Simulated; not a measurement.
# Al3GaN4 (Pm): the host for defect calculations, part 3 of 3

Before any defect goes in: Al3GaN4 (Pm) at rest, and how it screens a charge.

Plane-wave PAW DFT, r2SCAN; relaxation of the host's cell and atoms; PAW set soft_1 (the session's first sound run).

So far. Step 3 (Dielectric tensors of the host): The principal values of the electronic dielectric tensor are 4.78, 4.79 and 4.98. The principal values of the static dielectric tensor are 8.59, 8.63 and 9.91.

### Step 7. Defect free supercell relaxed from displaced atoms

This step: plane-wave PAW DFT, r2SCAN; relaxation of the defect-free supercell from random displacements, a test of the host's stability; PAW set soft_1.

Input file pristine.rattled/input.yaml:

```yaml
crystal:
  lattice:
    - [-5.0412251443, 3.1248715824, 5.4101868372]
    - [5.0346484552, -3.1248715824, 5.4103131106]
    - [5.0412251443, 3.1248715824, -5.4101868372]
  atoms:
    - { symbol: Al, position: [0.3336291694, 0.333729791, 0.5001006216] }
    - { symbol: Al, position: [0.3336291694, 0.833729791, 0.0001006216] }
    - { symbol: Al, position: [0.8336291694, 0.333729791, 0.0001006216] }
    - { symbol: Al, position: [0.8336291694, 0.833729791, 0.5001006216] }
    - { symbol: Al, position: [0.1674542323, 0.4177930969, 0.7503388646] }
    - { symbol: Al, position: [0.1674542323, 0.9177930969, 0.2503388646] }
    - { symbol: Al, position: [0.6674542323, 0.4177930969, 0.2503388646] }
    - { symbol: Al, position: [0.6674542323, 0.9177930969, 0.7503388646] }
    - { symbol: Al, position: [0.1658178285, 0.1663133243, 0.0004954958] }
    - { symbol: Al, position: [0.1658178285, 0.6663133243, 0.5004954958] }
    - { symbol: Al, position: [0.6658178285, 0.1663133243, 0.5004954958] }
    - { symbol: Al, position: [0.6658178285, 0.6663133243, 0.0004954958] }
    - { symbol: Ga, position: [0.3331083773, 0.0828730206, 0.7497646434] }
    - { symbol: Ga, position: [0.3331083773, 0.5828730206, 0.2497646434] }
    - { symbol: Ga, position: [0.8331083773, 0.0828730206, 0.2497646434] }
    - { symbol: Ga, position: [0.8331083773, 0.5828730206, 0.7497646434] }
    - { symbol: "N", position: [0.3331552127, 0.3885105897, 0.055355377] }
    - { symbol: "N", position: [0.3331552127, 0.8885105897, 0.555355377] }
    - { symbol: "N", position: [0.8331552127, 0.3885105897, 0.555355377] }
    - { symbol: "N", position: [0.8331552127, 0.8885105897, 0.055355377] }
    - { symbol: "N", position: [0.3335652654, 0.1448951428, 0.3113298775] }
    - { symbol: "N", position: [0.3335652654, 0.6448951428, 0.8113298775] }
    - { symbol: "N", position: [0.8335652654, 0.1448951428, 0.8113298775] }
    - { symbol: "N", position: [0.8335652654, 0.6448951428, 0.3113298775] }
    - { symbol: "N", position: [0.170344621, 0.233057088, 0.562712467] }
    - { symbol: "N", position: [0.170344621, 0.733057088, 0.062712467] }
    - { symbol: "N", position: [0.670344621, 0.233057088, 0.062712467] }
    - { symbol: "N", position: [0.670344621, 0.733057088, 0.562712467] }
    - { symbol: "N", position: [0.1629257934, 0.4746279466, 0.3117021532] }
    - { symbol: "N", position: [0.1629257934, 0.9746279466, 0.8117021532] }
    - { symbol: "N", position: [0.6629257934, 0.4746279466, 0.8117021532] }
    - { symbol: "N", position: [0.6629257934, 0.9746279466, 0.3117021532] }
basis:
  ecutwfc: 500
  xc_grid: 2
hamiltonian:
  xc: r2scan
  pseudopotentials: { kind: paw, paw: { folder: soft_1 } }
kpoints:
  mp_grid: { grid: [2, 2, 2], shift: [0.5, 0.5, 0.5] }
scf:
  occupations: { method: fermi_dirac, width: 0.01 }
  max_iter: 80
output:
  forces: true
relax:
  f_tol: 0.01
  max_steps: 120
  random_displacement: { amplitude: 0.08, seed: 1856 }
checkpoint:
  write: "../pristine.rattled.run"
  compress: false
  write_wavefunctions: false
  write_every: 100000
```

Started as:

```
dft run input.yaml --threads 4 --pin off --max-ram 15073MiB --backend cpu --events-out ev --progress --plain --runs-dir out
```

Numbers of over 12 decimals in the logs are rounded to 6 here.

The program printed:

```text
[...]
Crystal: 32 atoms, lattice volume = 340.692 Å³
Basis set: ecut = 500 eV, 8651 PW (Γ), exchange–correlation on 120×120×120 points (8 copies of the dense FFT grid, shifted against one another)
Bands: 116, of which v1, the nominal top of the filled ones, is band 84 counted from 1 (83 counted from 0)
Symmetry: 1 space group operations
k-points: 4 of 8 (time reversal used)
[...]
SCF iter   1: F=—  HF=-27859.440991 eV  |F-HF|=—  |Δ(HF+E_count)|=         —  Δρ=1.35e-1  dr2=6.56e1  dr2_τ=7.51e0  ethr=3.10e-3  ⟨swp⟩=6.0  Hψ=1727  notcnv=0  defer=73
[...]
SCF iter   9: F=-27844.715522 eV  HF=-27844.715522 eV  |F-HF|=1.33e-7  |Δ(HF+E_count)|=   2.82e-7  Δρ=1.34e-5  dr2=6.31e-7  dr2_τ=3.19e-8  ethr=1.49e-9  ⟨swp⟩=4.0  Hψ=1250  notcnv=0
SCF 1 converged in 9 iterations: F = -27844.715522 eV  dr2 = 6.31e-7
[...]
relax step   1: F+E_penalty+E_count = -27844.71552190 eV  Δ(F+E_penalty+E_count) = +0.000e0 eV  max|allowed force component| = 2.949e0 eV/Å  Δτ_max = 0.0000 Å  (9 SCF iters, dr2 threshold 2.50e-6 eV, accepted)
[...]
relax step   2: F+E_penalty+E_count = -27846.38400816 eV  Δ(F+E_penalty+E_count) = -1.668e0 eV  max|allowed force component| = 1.787e0 eV/Å  Δτ_max = 0.0886 Å  (6 SCF iters, dr2 threshold 1.00e-4 eV, accepted)
relax step   3: F+E_penalty+E_count = -27847.17694876 eV  Δ(F+E_penalty+E_count) = -7.929e-1 eV  max|allowed force component| = 4.363e-2 eV/Å  Δτ_max = 0.0847 Å  (6 SCF iters, dr2 threshold 1.00e-4 eV, accepted)
relax step   4: F+E_penalty+E_count = -27847.17695855 eV  Δ(F+E_penalty+E_count) = -9.795e-6 eV  max|allowed force component| = 4.384e-2 eV/Å  Δτ_max = 0.0000 Å  (4 SCF iters, accepted)
relax step   5: F+E_penalty+E_count = -27847.17795931 eV  Δ(F+E_penalty+E_count) = -1.001e-3 eV  max|allowed force component| = 3.406e-3 eV/Å  Δτ_max = 0.0029 Å  (6 SCF iters, dr2 threshold 1.20e-7 eV, accepted)
[...]
SCF iter   2: F=-27847.177959 eV  HF=-27847.177959 eV  |F-HF|=1.34e-9  |Δ(HF+E_count)|=  8.26e-10  Δρ=1.30e-6  dr2=6.93e-9  dr2_τ=2.91e-10  ethr=1.42e-11  ⟨swp⟩=3.0  Hψ=1076  notcnv=0
SCF 6 converged in 2 iterations: F = -27847.177959 eV  dr2 = 6.93e-9
relax step   6: F+E_penalty+E_count = -27847.17795932 eV  Δ(F+E_penalty+E_count) = -8.691e-9 eV  max|allowed force component| = 3.406e-3 eV/Å  Δτ_max = 0.0000 Å  (2 SCF iters, accepted)
[...]
SCF iter   2: F=-27847.177959 eV  HF=-27847.177959 eV  |F-HF|=7.39e-10  |Δ(HF+E_count)|=   1.52e-9  Δρ=8.46e-7  dr2=2.87e-9  dr2_τ=4.88e-11  ethr=4.12e-12  ⟨swp⟩=2.2  Hψ=817  notcnv=0
SCF 7 converged in 2 iterations: F = -27847.177959 eV  dr2 = 2.87e-9
SCF converged after 2 iterations
Free energy (F): -27847.177959 eV
[...]
Internal energy: -27847.177959 eV  (E = F + TS)
E sigma→0 (E₀):  -27847.177959 eV
Fermi energy:    10.022707 eV
[...]
--- Forces (eV/Å), atoms counted from 1 ---
  atom   1  Al     0.00086068    -0.00006446    -0.00070160
  atom   2  Al     0.00054014     0.00005692    -0.00136745
  atom   3  Al     0.00105915     0.00012144    -0.00069673
  atom   4  Al     0.00066362     0.00017633    -0.00106597
  atom   5  Al    -0.00166782     0.00004496    -0.00005798
  atom   6  Al    -0.00134792    -0.00031622    -0.00015348
  atom   7  Al    -0.00154428    -0.00002934     0.00007479
  atom   8  Al    -0.00099906     0.00018352    -0.00010590
  atom   9  Al    -0.00198626     0.00021506    -0.00077124
  atom  10  Al    -0.00231703    -0.00015660    -0.00036986
  atom  11  Al    -0.00171385     0.00024496    -0.00111170
  atom  12  Al    -0.00239414     0.00011932    -0.00031343
  atom  13  Ga     0.00017080     0.00020983     0.00197577
  atom  14  Ga     0.00006728    -0.00071893     0.00248167
  atom  15  Ga     0.00096823     0.00063679     0.00183286
  atom  16  Ga    -0.00036892    -0.00044016     0.00212496
  atom  17  N      0.00111238    -0.00007021     0.00111019
  atom  18  N      0.00126838    -0.00003407     0.00079902
  atom  19  N      0.00147063    -0.00005412     0.00069517
  atom  20  N      0.00119480     0.00005012     0.00112025
  atom  21  N     -0.00181256    -0.00000344     0.00096088
  atom  22  N     -0.00216341    -0.00010168     0.00074480
  atom  23  N     -0.00148734     0.00012475     0.00085184
  atom  24  N     -0.00159152     0.00016379     0.00057784
  atom  25  N     -0.00095504    -0.00020521     0.00047384
  atom  26  N     -0.00058508     0.00021044     0.00060433
  atom  27  N     -0.00077588    -0.00019654     0.00065536
  atom  28  N     -0.00019121     0.00019607     0.00071485
  atom  29  N      0.00259494    -0.00022841    -0.00343864
  atom  30  N      0.00243060     0.00010231    -0.00260507
  atom  31  N      0.00245389     0.00009862    -0.00337777
  atom  32  N      0.00183987    -0.00009781    -0.00267801
  max |Σ_I F_I| component: 5.21e-3 eV/Å
--- Relaxed structure (6 steps of the walk, 6 accepted, 0 SCFs on fresh bases) ---
  F+E_penalty+E_count = -27847.17795932 eV   max|allowed force component| = 3.406e-3 eV/Å
  atoms:
    - { symbol: Al, position: [0.332555, 0.333500, 0.500593] }
    - { symbol: Al, position: [0.332557, 0.833510, 0.000597] }
    - { symbol: Al, position: [0.832552, 0.333499, 0.000588] }
    - { symbol: Al, position: [0.832551, 0.833504, 0.500587] }
    - { symbol: Al, position: [0.166403, 0.417530, 0.750773] }
    - { symbol: Al, position: [0.166407, 0.917525, 0.250772] }
    - { symbol: Al, position: [0.666402, 0.417528, 0.250771] }
    - { symbol: Al, position: [0.666399, 0.917521, 0.750759] }
    - { symbol: Al, position: [0.164735, 0.166065, 0.000964] }
    - { symbol: Al, position: [0.164740, 0.666066, 0.500974] }
    - { symbol: Al, position: [0.664741, 0.166071, 0.500963] }
    - { symbol: Al, position: [0.664737, 0.666066, 0.000969] }
    - { symbol: Ga, position: [0.332010, 0.082540, 0.750166] }
    - { symbol: Ga, position: [0.332021, 0.582535, 0.250179] }
    - { symbol: Ga, position: [0.832010, 0.082535, 0.250155] }
    - { symbol: Ga, position: [0.832025, 0.582544, 0.750184] }
    - { symbol: N, position: [0.332145, 0.388215, 0.055717] }
    - { symbol: N, position: [0.332147, 0.888216, 0.555717] }
    - { symbol: N, position: [0.832150, 0.388221, 0.555718] }
    - { symbol: N, position: [0.832145, 0.888213, 0.055710] }
    - { symbol: N, position: [0.332547, 0.144662, 0.311755] }
    - { symbol: N, position: [0.332551, 0.644668, 0.811764] }
    - { symbol: N, position: [0.832543, 0.144660, 0.811748] }
    - { symbol: N, position: [0.832548, 0.644664, 0.311755] }
    - { symbol: N, position: [0.169241, 0.232727, 0.563128] }
    - { symbol: N, position: [0.169250, 0.732724, 0.063134] }
    - { symbol: N, position: [0.669241, 0.232726, 0.063126] }
    - { symbol: N, position: [0.669244, 0.732719, 0.563124] }
    - { symbol: N, position: [0.161814, 0.474277, 0.312112] }
    - { symbol: N, position: [0.161807, 0.974276, 0.812106] }
    - { symbol: N, position: [0.661814, 0.474279, 0.812110] }
    - { symbol: N, position: [0.661814, 0.974283, 0.312111] }
```

It took 27 s on 4 threads of Intel Xeon Platinum 8488C (Sapphire Rapids), shared host; peak memory 1.4 GiB.

Step by step:

```csv
step,energy less that of the first step (eV),largest force component (eV/Å)
1,0.0000,2.9493
2,-1.6685,1.7873
3,-2.4614,0.0436
4,-2.4614,0.0438
5,-2.4624,0.0034
6,-2.4624,0.0034
```

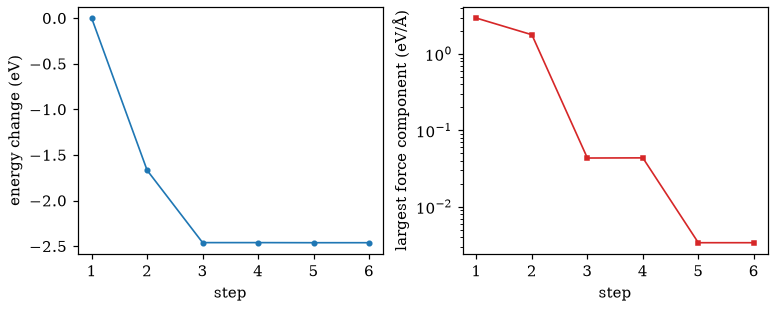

Energy and largest force along the relaxation.

The relaxation ends 77 meV an atom lower than the displaced start, with a largest force component of 0.0034 eV/Å.

### Step 8. What came out

```yaml
primitive_cell_vectors_lengths: 5.038, 3.125, 5.410 Å
electronic_dielectric_constant: principal values (4.78, 4.79, 4.98)
static_dielectric_constant: principal values (8.59, 8.63, 9.91)
gap_on_the_k_mesh_of_the_response_run_pbesol: 3.51 eV
supercell_relaxed_in_its_symmetry_less_the_displaced_and_relaxed_one: 0.000 eV
energy_an_atom_at_one_point_at_less_that_on_the_dense_mesh: -0.094 eV
```

What this shows: Step 7: The energy fell by 2.462 eV from the randomly displaced start; the atoms end within 0.005 Å of the sites as typed, once the mean shift is taken out. The displaced cell ends within 0.01 eV of the symmetric one relaxed in its symmetry, so no lower structure shows in this supercell. The k-mesh can miss the band edges, so this gap is an upper bound at this level. All at zero temperature.

[Logs are printed without paths, hosts, clocks, repeated set-up lines and the standing remarks that a program may print on its own settings, such as how far it seeks lower states.]

[Hosts, paths, dates, database ids (printed as entryN), source tags and the programs' standing remarks are cut or masked in the printed files.]

[Runs of the host that timed out are not shown.]

[For some hosts the program warned that the k-mesh of the response run may be too coarse for force constants and the static dielectric constant; such warnings are not always shown.]

[The program warned that the k-mesh of a response run behind this text may be too coarse: force constants, and the static dielectric constant and all else formed from them, are not shown converged.]
